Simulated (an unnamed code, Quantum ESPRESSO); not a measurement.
# CsI (Pm-3m): third-order response, part 3 of 3

Aim: Raman and infrared lines of CsI (Pm-3m).

Quantum ESPRESSO 8.0 development, patched; DFT LDA, scalar-relativistic, plane waves, PseudoDojo norm-conserving pseudopotentials.

So far. Step 5 (Zone-centre response): The acoustic modes at Γ come out as far as 0.2 cm⁻¹ from zero, where they should vanish, a small numerical error; the Born charges miss their sum rule by 0.063 e, too much: mesh or cutoff is short for the field response. Step 6 (Modes with the sum rule): The rule moves no optical mode by more than 0.1 cm⁻¹. The relaxed cell has a = 4.403 Å (conventional setting).

## Step 8: The LO-TO splitting (1 0 0)

A longitudinal polar mode sets up a macroscopic field that stiffens it; the term hangs on the direction from which q goes to zero.

File dynmat.in:

```
 &input
    fildyn='g.dyn',
    asr='simple',
    fileig='dynmat.eig',
    q(1)=1.0,
    q(2)=0.0,
    q(3)=0.0,
 /
```

The run is started by

```sh
dynmat.x -in dynmat.in > dynmat.out
```

Log:

```text
[banner, memory and clock lines left out]
Program DYNMAT v.8.0dev

     Reading Dynamical Matrix from file g.dyn
     ...Force constants read
     ...epsilon and Z* read
     ...Raman cross sections read

     Polarizability (A^3 units)
     multiply by 0.517011 for Clausius-Mossotti correction (not under assume_isolated = 'mt')
        19.031026    0.000000    0.000000
         0.000000   19.031026    0.000000
         0.000000    0.000000   19.031026

     IR activities are in (D/A)^2/amu units

# mode   [cm-1]    [THz]      IR
    1     -0.00   -0.0000    0.0000
    2     -0.00   -0.0000    0.0000
    3      0.00    0.0000    0.0000
    4     67.80    2.0326    0.6542
    5     67.80    2.0326    0.6542
    6     94.32    2.8277    0.6542
```

This step gave:

| Property | Result |
| --- | --- |
| highest mode moved by the LO-TO term | 94.32 cm⁻¹ |

Zone-centre frequencies as printed; negative means imaginary. Modes:

```csv
mode,frequency (cm⁻¹)
1,0
2,0
3,0
4,67.8
5,67.8
6,94.32
```

The field moves one mode, from 68 to 94 cm⁻¹; the others stay.

## Step 9: A second program

The same cell goes through another code at the same cutoff. The files are of one family, but the unnamed code's library holds files of its own making for some heavy elements, so those for I may differ. Its k mesh is centred on Γ.

This step: DFT LDA, scalar-relativistic, plane waves, norm-conserving pseudopotentials of its library (PseudoDojo's, some remade) (unnamed code).

File input.yaml:

```yaml
crystal:
  lattice:
    - [4.4025512409, 0.0, 0.0]
    - [0.0, 4.4025512409, 0.0]
    - [0.0, 0.0, 4.4025512409]
  atoms:
    - { symbol: Cs, position: [0.0, 0.0, 0.0] }
    - { symbol: I, position: [0.5, 0.5, 0.5] }
kpoints:
  mp_grid: { grid: [4, 4, 4] }
hamiltonian:
  xc: lda
  pseudopotentials: { kind: nc, accuracy: standard }
scf:
  occupations: { method: fixed }
output:
  eigenvalues: true
basis:
  ecutwfc: 952.399
phonons:
  method: dfpt
  dielectric: true
  rigid_motions: translations
  raman: true
```

The run is started by

```sh
dft run input.yaml --threads 2 --pin off --max-ram 4096MiB --backend cpu --events-out ev --progress --plain --runs-dir out
```

Log:

```text
Engine: dft, x86_64-unknown-linux-gnu
Pseudopotentials: kind: nc
Pseudopotential: Cs, nc, valence charge 9, recommended cutoff 653.07327 eV (normal), Cs.nc.paw (PseudoDojo's, or run here from an input of PseudoDojo's; its table is named by hamiltonian.pseudopotentials.accuracy)
Pseudopotential: I, nc, valence charge 7, recommended cutoff 952.398519 eV (normal), I.nc.paw (PseudoDojo's, or run here from an input of PseudoDojo's; its table is named by hamiltonian.pseudopotentials.accuracy)
Functional definition: SPW92
  exchange = slater_x
  correlation = pw_c
Crystal: 2 atoms, lattice volume = 85.332 Å³
Basis set: ecut = 952.399 eV, 5695 PW (Γ), exchange–correlation on 90×90×90 points (8 copies of the dense FFT grid, shifted against one another)
Bands: 12, of which v1, the nominal top of the filled ones, is band 8 counted from 1 (7 counted from 0)
Symmetry: 48 space group operations
k-points: 18 of 64 (irreducible under 8 space group operations, time reversal used)
Non-local potential: Cs, projectors of the file, l = 0: 2, l = 1: 2, l = 2: 2, l = 3: 2
Non-local potential: I, projectors of the file, l = 0: 2, l = 1: 2, l = 2: 2, l = 3: 2
Initial density: superposition of atomic densities (chi_scale 0.1, normalization cell, long waves kept (reshape's long-wave potential 0.00 eV rms))
Initial wavefunctions: pseudopotential atomic-orbital guess
Functional: x = slater, c = lda
SCF iter   1: F=—  HF=-995.490509 eV  |F-HF|=—  |Δ(HF+E_count)|=         —  Δρ=1.94e-2  dr2=8.34e-1  ethr=3.10e-3  ⟨swp⟩=6.2  Hψ=1306  notcnv=0  defer=15
preconditioner: auto → Resta (q_TF=auto, 2.064 Å⁻¹)  ε∞=3.0  [insulator: Δε(μ)=2.882 eV  Ē_g=10.733 eV  n_scr=18 (ndim 8)  ℏωp=15.0 eV  f_vac=0.000  ε∞_Penn≈3.0]
SCF iter   2: F=—  HF=-995.192469 eV  |F-HF|=—  |Δ(HF+E_count)|=   2.98e-1  Δρ=7.27e-3  dr2=1.34e-1  ethr=3.10e-3  ⟨swp⟩=3.5  Hψ=495  notcnv=0  defer=26
SCF iter   3: F=—  HF=-995.135002 eV  |F-HF|=—  |Δ(HF+E_count)|=   5.75e-2  Δρ=1.88e-3  dr2=4.43e-3  ethr=8.39e-4  ⟨swp⟩=3.2  Hψ=419  notcnv=0  defer=31
SCF iter   4: F=—  HF=-995.134444 eV  |F-HF|=—  |Δ(HF+E_count)|=   5.58e-4  Δρ=2.53e-4  dr2=6.34e-5  ethr=2.77e-5  ⟨swp⟩=3.6  Hψ=548  notcnv=0  defer=33
SCF iter   5: F=—  HF=-995.134455 eV  |F-HF|=—  |Δ(HF+E_count)|=   1.07e-5  Δρ=2.74e-5  dr2=5.26e-7  ethr=3.96e-7  ⟨swp⟩=2.8  Hψ=364  notcnv=0  defer=33
SCF iter   6: F=—  HF=-995.134442 eV  |F-HF|=—  |Δ(HF+E_count)|=   1.28e-5  Δρ=4.81e-6  dr2=1.99e-8  ethr=3.29e-9  ⟨swp⟩=2.1  Hψ=366  notcnv=0  defer=31
SCF iter   7: F=—  HF=-995.134442 eV  |F-HF|=—  |Δ(HF+E_count)|=   1.38e-9  Δρ=7.20e-7  dr2=3.10e-10  ethr=1.24e-10  ⟨swp⟩=2.1  Hψ=360  notcnv=0  defer=31
SCF iter   8: F=-995.134442 eV  HF=-995.134442 eV  |F-HF|=4.55e-12  |Δ(HF+E_count)|=  2.54e-10  Δρ=6.68e-8  dr2=6.04e-12  ethr=1.00e-12  ⟨swp⟩=13.3  Hψ=2107  notcnv=0
SCF 1 converged in 8 iterations: F = -995.134442 eV  dr2 = 6.04e-12
DFPT response loops at Γ: preconditioner auto → none (the input reference at scf.mixing.eps_inf says where Resta's filter doesn't serve); β = 0.50; Broyden in place of MSR1
── the response to a field inside a basis, on 10×10×10 k-points: an SCF that follows is theirs, and a resumed run solves both again ──
Bands: 9, of which v1, the nominal top of the filled ones, is band 8 counted from 1 (7 counted from 0)
k-points: 35 of 1000
Initial density: handed on by an earlier stage of this run
Initial wavefunctions: pseudopotential atomic-orbital guess (no wavefunctions were taken with the density)
Eigensolver: Dense (35 Hₖ)
SCF iter   1: F=—  HF=-995.137391 eV  |F-HF|=—  |Δ(HF+E_count)|=         —  Δρ=1.19e-4  dr2=2.14e-5  ethr=1.00e-1
preconditioner: auto → Resta (q_TF=auto, 2.064 Å⁻¹)  ε∞=3.3  [insulator: Δε(μ)=3.997 eV  Ē_g=9.883 eV  n_scr=18 (ndim 8)  ℏωp=15.0 eV  f_vac=0.000  ε∞_Penn≈3.3]
SCF iter   2: F=—  HF=-995.137385 eV  |F-HF|=—  |Δ(HF+E_count)|=   5.46e-6  Δρ=5.53e-5  dr2=4.16e-6  ethr=1.34e-7
SCF iter   3: F=—  HF=-995.137384 eV  |F-HF|=—  |Δ(HF+E_count)|=   8.79e-7  Δρ=1.05e-5  dr2=8.61e-8  ethr=2.60e-8
SCF iter   4: F=—  HF=-995.137384 eV  |F-HF|=—  |Δ(HF+E_count)|=   2.71e-8  Δρ=9.10e-7  dr2=3.01e-10  ethr=5.38e-10
SCF iter   5: F=-995.137384 eV  HF=-995.137384 eV  |F-HF|=1.48e-11  |Δ(HF+E_count)|=  2.83e-10  Δρ=1.44e-7  dr2=1.50e-11  ethr=1.88e-12
SCF 1 converged in 5 iterations: F = -995.137384 eV  dr2 = 1.50e-11
DFPT response loops at Γ: mixed as the last ones told, above
DFPT response loops at Γ: mixed as the last ones told, above
WARN: field response: ε∞ stands inside a basis, on 10×10×10 points; the force constants stand on the 4×4×4 k-mesh, whose period is 10.58 times the interband length at k = (0.0000, 0.0000, 0.0000), direct gap 3.860 eV, under 14: take them and everything formed from them as unconverged, and compare with a denser kpoints.mp_grid
SCF converged after 8 iterations
Free energy (F): -995.134442 eV
Harris-Foulkes:  -995.134442 eV  (|F-HF|=4.55e-12)
Internal energy: -995.134442 eV  (E = F + TS)
E sigma→0 (E₀):  -995.134442 eV
Fermi energy:    3.838160 eV
--- Per-component energies (eV) ---
  E_band       = -47.981380
  E_kinetic    = 227.995690
  E_local      = -403.610734  (includes V_loc(G=0)·N_el)
  E_nonlocal   = 147.446306
  E_hartree    = 97.876740
  E_xc         = -296.391772
  E_vxc        = -215.566134  (∫ρ·V_xc dr)
  E_ewald      = -768.450672
  E_smearing   = -0.000000  (= −TS)
  E_closure    = -0.000000  (closes the sum)
  Σ components = -995.134442   (vs F -995.134442, Δ=0.00e0)
--- Band table (eV; the first three rows and the last of 18) ---
  k-point 0: bands = [... 4 lower, -3.0724, 3.7798, 3.7798, 3.7798, 7.6401, 7.6401, 7.7674, 11.7980]
  k-point 1: bands = [... 4 lower, -3.0214, 2.7030, 3.6553, 3.6553, 8.0379, 8.8625, 9.3295, 11.6449]
  k-point 2: bands = [... 4 lower, -2.9687, 1.9412, 3.5255, 3.5255, 8.7716, 10.3332, 10.5879, 10.8688]
  k-point 17: bands = [... 4 lower, -3.4269, 2.2039, 2.2039, 2.2039, 11.2002, 11.2002, 11.2002, 12.1397]
--- Phonons (Γ-DFPT): 2 representative perturbations + reference, on 18 of 64 k-points (Σ response iterations 6) ---
  k mesh reduced under 8 symmetry operations, with k and −k counted as one. Each operation leaves every solved perturbation unchanged. A smaller set is not considered because the run solves the response to a homogeneous field
  ASR residual: 9.109e-5 → 0.000e0 eV/Å²; symmetrization residual: 1.338e-6 eV/Å²
  ASR residual per site (eV/Å²): 9.11e-5 3.51e-5
  Γ frequencies (cm⁻¹): 0.00 0.00 0.00 67.70 67.70 67.70
  ε∞ (high-frequency dielectric tensor):
        3.710003     0.000000     0.000000
        0.000000     3.710003     0.000000
        0.000000     0.000000     3.710003
  ε⁰ (static dielectric tensor: ions relaxed, cell fixed):
        7.073130    -0.000000     0.000000
       -0.000000     7.073130     0.000000
        0.000000     0.000000     7.073130
  ε⁰ − ε∞ (ionic part):
        3.363127    -0.000000     0.000000
       -0.000000     3.363127     0.000000
        0.000000     0.000000     3.363127
  softest optical mode at Γ: 67.70 cm⁻¹; the repairs (sum rule, projections) moved no ω² at Γ by more than (0.45 cm⁻¹)²
  Born effective charges Z* (e; rows j = field, columns β = displacement):
    site 0:
         1.31723    0.00000    0.00000
        -0.00000    1.31723    0.00000
         0.00000    0.00000    1.31723
    site 1:
        -1.31723   -0.00000    0.00000
         0.00000   -1.31723    0.00000
         0.00000   -0.00000   -1.31723
  Z* charge neutrality: 2.927e-4 e pre-enforcement
  solved inside a basis spanned on kpoints, on 10×10×10 k-points: ε∞ is read to err by 1.0e-2, Z* by 9.7e-3 e (field_mesh: kpoints solves on kpoints); Z* is corrected for what the basis lacks
  Raman tensors (in the event stream and the table raman_tensors.tsv): an entry may err by 1.9e-3 Å², one of the second-order susceptibility by 2.2e-19 pm/V (basis, points and sum rule); their sum over the sites missed zero by 6.889e-20 Å² ahead of its enforcement
  optical modes at Γ without the LO–TO term, one row a degenerate level:
      ω (cm⁻¹)  modes    IR ((D/Å)²/amu)  static Raman (Å⁴/amu)  depolarisation
         67.70      3             1.8499                 0.0000               —
  optical modes at Γ + LO–TO along q̂ = [1.0000, 0.0000, 0.0000]:
      ω (cm⁻¹)  modes    IR ((D/Å)²/amu)  static Raman (Å⁴/amu)  depolarisation
         67.70      2             1.2333                 0.0000               —
         93.47      1             0.6166                 0.0000               —
  optical modes at Γ + LO–TO along q̂ = [0.0000, 1.0000, 0.0000]:
      ω (cm⁻¹)  modes    IR ((D/Å)²/amu)  static Raman (Å⁴/amu)  depolarisation
         67.70      2             1.2333                 0.0000               —
         93.47      1             0.6166                 0.0000               —
  optical modes at Γ + LO–TO along q̂ = [0.0000, 0.0000, 1.0000]:
      ω (cm⁻¹)  modes    IR ((D/Å)²/amu)  static Raman (Å⁴/amu)  depolarisation
         67.70      2             1.2333                 0.0000               —
         93.47      1             0.6166                 0.0000               —
```

Wall time 2.6 min (2 threads); peak memory 1 GiB; 4.9 min of CPU time.

Numbers from this step:

| Quantity | Value |
| --- | --- |
| sum-rule residual before enforcement | 9.11e-5 eV/Å² |
| miss of the charge sum rule | 2.93e-4 e |
| estimated error of the dielectric tensor | 0.01007 |
| estimated error of the Born charges | 0.009734 e |
| highest optical zone-centre mode (no LO-TO term) | 67.7 cm⁻¹ |
| lowest optical zone-centre mode | 67.7 cm⁻¹ |
| mean high-frequency dielectric constant | 3.71 |
| largest Born charge in size (third of the trace) | 1.317 e |
| mean static dielectric constant | 7.073 |
| highest mode moved by the LO-TO term | 93.47 cm⁻¹ |

Transverse modes. Infrared lines, with heights relative to the strongest:

```
position (cm⁻¹)  label  IR intensity ((D/Å)²/amu), degenerate modes summed, relative
             68    T1u                                                           100
```

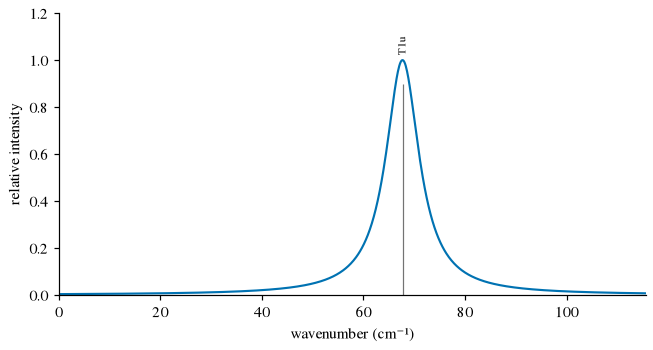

The infrared spectrum, broadened with Lorentzians of width 8 cm⁻¹; bars mark the lines.

The log warns that the force constants on this k mesh are to be taken as unconverged.

## Step 10: The two compared: QE PseudoDojo and the unnamed code, library NC

Worked out from the results:

- root-mean-square difference: 0.1 cm⁻¹
- largest difference: 0.1 cm⁻¹

Frequencies side by side, by row:

```
q (reciprocal lattice)  mode  QE PseudoDojo (cm⁻¹)  unnamed, library NC (cm⁻¹)
                 0 0 0     1                     0                          0
                 0 0 0     2                     0                          0
                 0 0 0     3                     0                          0
                 0 0 0     4                  67.8                       67.7
                 0 0 0     5                  67.8                       67.7
                 0 0 0     6                  67.8                       67.7
```

The two runs side by side. Further quantities:

```csv
quantity,QE PseudoDojo,"unnamed code, library NC"
mean ε∞,3.803,3.71
"largest Born charge in size (e; the first before, the second after the charge sum rule)",1.388,1.317
summed IR intensity ((D/Å)²/amu),1.963,1.85
```

At the zone centre the largest difference (acoustic modes at Γ apart) is 0.1 % of the highest mode; the largest Born charge differs by 5.4 %.

## Step 11: What came out

| Quantity | Value |
| --- | --- |
| space group after relaxation | Pm-3m |
| volume per atom | 42.7 Å³ |
| gap on the k-mesh | 3.80 eV |
| highest optical zone-centre mode (no LO-TO term) | 67.8 cm⁻¹ |
| highest mode moved by the LO-TO term (probably not converged in the k mesh) | 94.3 cm⁻¹ |
| mean high-frequency dielectric constant (probably not converged in the k mesh) | 3.80 |
| largest Born charge in size (third of the trace) (probably not converged in the k mesh) | 1.39 e |
| mean static dielectric constant (probably not converged in the k mesh) | 7.36 |
| imaginary optical modes at the zone centre (no q mesh in this session) | none |
| largest difference from the unnamed code, library NC | 0.1 cm⁻¹ |

**Reading.** No mode is Raman active in this structure; the strongest infrared line lies at 68 cm⁻¹. At the LDA level the optical modes of CsI (Pm-3m) at the zone centre (no LO-TO term) lie at 68 cm⁻¹. Along the directions run, the highest mode that the macroscopic field moves lies at 94 cm⁻¹. Lattice motion raises the mean dielectric constant from 3.803 to 7.360. The Born charges miss their sum rule by 0.063 e, a sign that the k mesh or the cutoff is short for the field response. ε∞, the Born charges and what follows from them are probably not converged in the k mesh. The Lyddane-Sachs-Teller relation holds: (ωLO/ωTO)² is 1.94 and ε₀/ε∞ is 1.94. QE PseudoDojo and the unnamed code, library NC agree to 0.10 cm⁻¹ (0.1 % of the highest mode compared) on all solved modes but the acoustic ones at Γ, without the LO-TO term. These are harmonic frequencies at zero temperature: anharmonic shifts and linewidths and thermal expansion are left out. Spin-orbit coupling is left out, which can matter for the heavy elements here. The unnamed code's log warns that force constants on this k mesh are to be taken as unconverged, an error that the frequencies of both programs share. The build is a development version in which the Raman tensors of release 7.5 are mended; dynmat.x leaves out the electro-optic term of LO lines.

[Host names and launcher messages were left out of these logs when they were recorded.]

[Logs are printed without paths, hosts, clocks, repeated set-up lines and the standing remarks that a program may print on its own settings, such as how far it seeks lower states.]

[Hosts, paths, dates, database ids (printed as entryN), source tags and the programs' standing remarks are cut or masked in the printed files.]
